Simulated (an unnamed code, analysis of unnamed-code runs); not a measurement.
# SnO2 (P4_2/mnm), nudged elastic band: V_O hop (2.9 Å) (q = +2), part 2 of 5

Aim: the barrier of one jump in SnO2 (P4_2/mnm) at charge +2: V_O hop (2.9 Å). The model is a cell of 72 host atoms with 1 O taken out; O is the atom that moves.

unnamed code; plane-wave PAW DFT, PBEsol; nudged elastic band between two relaxed defect structures at fixed charge in a uniform background; PAW set soft_1.

So far: Starting point; Relaxation of the start point, charge +2.

**3. Relaxation of the end point, charge +2**

Level of this step: plane-wave PAW DFT, PBEsol; relaxation of all atoms of a defect supercell at fixed charge in a uniform background; PAW set soft_1 (unnamed code).

The end point is relaxed in the same cell and settings, so that the two energies compare. Atoms more than 3.2 Å from the middle of the hop start where the first relaxation left them, the nearer ones on or close to their ideal places, with small random displacements.

qp2.end/input.yaml

```yaml
crystal:
  lattice:
    - [9.53562392, 0.0, 0.0]
    - [0.0, 9.53562392, 0.0]
    - [0.0, 0.0, 9.63570775]
  atoms:
    - { symbol: Sn, position: [0.24890901, 0.25046596, 0.16635374] }
    - { symbol: Sn, position: [0.00570593, -0.00564731, 9.371e-05] }
[... 4 atom lines left out ...]
    - { symbol: Sn, position: [0.25, 0.25, 0.5] }
[... 1 atom line left out ...]
    - { symbol: O, position: [0.09686392, 0.40313608, 0.5] }
[... 2 atom lines left out ...]
    - { symbol: O, position: [0.402986, 0.597014, 0.5] }
[... 5 atom lines left out ...]
    - { symbol: O, position: [0.34686392, 0.34686392, 0.66666667] }
[... 3 atom lines left out ...]
    - { symbol: O, position: [0.40313608, 0.59686392, 0.16666667] }
[... 2 atom lines left out ...]
    - { symbol: Sn, position: [0.25, 0.75, 0.5] }
[... 2 atom lines left out ...]
    - { symbol: O, position: [0.15313608, 0.65313608, 0.33333333] }
[... 9 atom lines left out ...]
    - { symbol: O, position: [0.60194893, 0.39826947, 0.15659813] }
[... 5 atom lines left out ...]
    - { symbol: O, position: [0.59686392, 0.40313608, 0.5] }
[... 16 atom lines left out ...]
    - { symbol: Sn, position: [0.5, 0.5, 0.33333333] }
[... 2 atom lines left out ...]
    - { symbol: O, position: [0.64597414, 0.65329188, 0.33607297] }
[... 2 atom lines left out ...]
    - { symbol: Sn, position: [0.5, 0.5, 0.66666667] }
[... 3 atom lines left out ...]
    - { symbol: O, position: [0.84553652, 0.84678942, 0.66707254] }
total_charge: 2
basis:
  ecutwfc: 420
  xc_grid: 2
hamiltonian:
  xc: pbesol
  pseudopotentials: { kind: paw, paw: { folder: soft_1 }, xc_functional: pbe }
kpoints:
  mp_grid: { grid: [1, 1, 1], shift: [0.25, 0.25, 0.25] }
scf:
  occupations: { method: fixed }
  max_iter: 150
output:
  forces: true
relax:
  f_tol: 0.02
  max_steps: 70
  random_displacement: { amplitude: 0.01, seed: 206 }
```

Started as:

```console
$ dft run input.yaml --threads 4 --pin off --max-ram 8478MiB --backend cpu --events-out ev --progress --plain --runs-dir out
```

Numbers of over 12 decimals in the logs are rounded to 6 here.

Output:

```text
[...]
Crystal: 71 atoms, lattice volume = 876.157 Å³
Basis set: ecut = 420 eV, 17081 PW (Γ), exchange–correlation on 128×128×144 points (8 copies of the dense FFT grid, shifted against one another)
Bands: 379, of which v1, the nominal top of the filled ones, is band 308 counted from 1 (307 counted from 0)
Symmetry: 1 space group operations
k-points: 1
[...]
SCF iter   1: F=—  HF=-169184.536095 eV  |F-HF|=—  |Δ(HF+E_count)|=         —  Δρ=7.29e-2  dr2=3.58e1  ethr=3.10e-3  ⟨swp⟩=4.0  Hψ=1363  notcnv=0  defer=69
[...]
SCF iter  10: F=-169175.251553 eV  HF=-169175.251554 eV  |F-HF|=8.82e-7  |Δ(HF+E_count)|=   2.11e-6  Δρ=2.63e-5  dr2=5.39e-6  ethr=1.62e-9  ⟨swp⟩=3.0  Hψ=1199  notcnv=0
SCF 1 converged in 10 iterations: F = -169175.251553 eV  dr2 = 5.39e-6
[...]
F+E_penalty+E_count = -169177.46828777 eV   max|allowed force component| = 1.445e-2 eV/Å
  atoms:
    - { symbol: Sn, position: [0.236998, 0.236441, 0.152024] }
    - { symbol: Sn, position: [-0.003792, -0.004229, -0.002358] }
[...]
- { symbol: Sn, position: [0.237091, 0.236527, 0.514199] }
    [... 1 atom left out ...]
    - { symbol: O, position: [0.104545, 0.403210, 0.497151] }
[...]
- { symbol: O, position: [0.397707, 0.587844, 0.494082] }
[...]
- { symbol: O, position: [0.344923, 0.344208, 0.663860] }
[...]
- { symbol: O, position: [0.397337, 0.587437, 0.172472] }
[...]
- { symbol: Sn, position: [0.249632, 0.750426, 0.499351] }
[...]
- { symbol: O, position: [0.150691, 0.656022, 0.333166] }
    [... 15 atoms left out ...]
    - { symbol: O, position: [0.588413, 0.397288, 0.494062] }
    [... 16 atoms left out ...]
    - { symbol: Sn, position: [0.516967, 0.516495, 0.333264] }
    [... 5 atoms left out ...]
    - { symbol: Sn, position: [0.498477, 0.497942, 0.665452] }
    [... 4 atoms left out ...]
[key lines of the parts left out:]
SCF converged after 2 iterations
Free energy (F): -169177.468288 eV
Fermi energy:    8.864019 eV
```

The job ended after 81 s (4 threads of Arm Neoverse V1, shared host; peak memory 1.8 GiB; 5.2 min of CPU time).

Relaxation path:

| step | energy less that of the first step (eV) | largest force component (eV/Å) |
| --- | --- | --- |
| 1 | 0.0000 | 2.7916 |
| 2 | -1.9068 | 0.6868 |
| 3 | -2.2031 | 0.1740 |
| 4 | -2.2167 | 0.0144 |
| 5 | -2.2167 | 0.0144 |

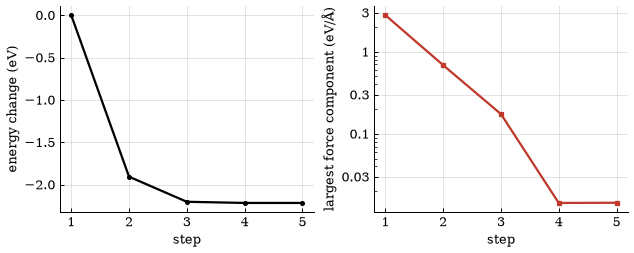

Energy and largest force along the relaxation.

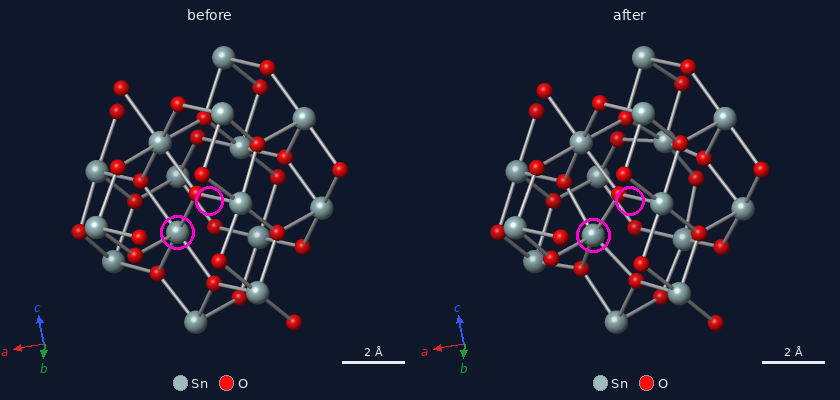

Before and after: the atoms that start within 5 Å of the centre. Sn61, which moves most, is ringed if it is among them. A ring with no atom in it marks the middle of the ideal hop.

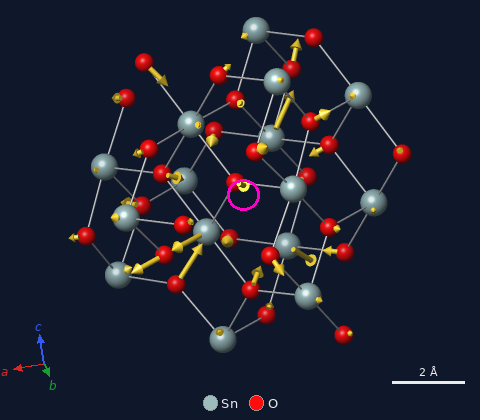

Displacements in the relaxation from the typed sites near the centre, exaggerated; the longest in the cell stands for 0.23 Å. A ring marks the middle of the ideal hop wherever no atom is near it.

The atoms that moved most (Å, from the sites as typed, ahead of the random displacement):

| atom | dx | dy | dz | length |
| --- | --- | --- | --- | --- |
| Sn61 | 0.161 | 0.158 | 0.001 | 0.226 |
| Sn7 | -0.124 | -0.128 | 0.138 | 0.225 |
| Sn1 | -0.115 | -0.133 | -0.137 | 0.222 |
| O38 | -0.133 | -0.011 | 0.154 | 0.203 |
| O64 | 0.151 | 0.081 | -0.026 | 0.173 |
| O50 | -0.074 | 0.032 | -0.098 | 0.127 |
| O27 | 0.121 | -0.023 | -0.003 | 0.123 |
| O17 | -0.045 | -0.062 | 0.094 | 0.121 |

Neighbours of O12 at the end:

| atom | distance (Å) |
| --- | --- |
| Sn61 | 2.039 |
| Sn67 | 2.094 |
| Sn25 | 2.098 |
| O44 | 2.571 |
| O18 | 2.886 |
| O28 | 2.894 |
| O34 | 2.914 |
| O29 | 2.939 |
| O70 | 2.972 |
| O35 | 2.997 |

Read from the output:

```
free energy                                                                                       : -169177.4683 eV
r.m.s. move of the farther half of the atoms                                                      : 0.04328 Å
largest move from the ideal geometry of this structure, a common shift of the far atoms taken out : 0.2273 Å
```

The relaxation gained 2.217 eV and ended with a largest force component of 0.014 eV/Å. The end lies 0.009 eV below the start.

[end of part 2 of 5]

[Logs are printed without paths, hosts, clocks, repeated set-up lines and the standing remarks that a program may print on its own settings, such as how far it seeks lower states.]

[Hosts, paths, dates, database ids (printed as entryN), source tags and the programs' standing remarks are cut or masked in the printed files.]
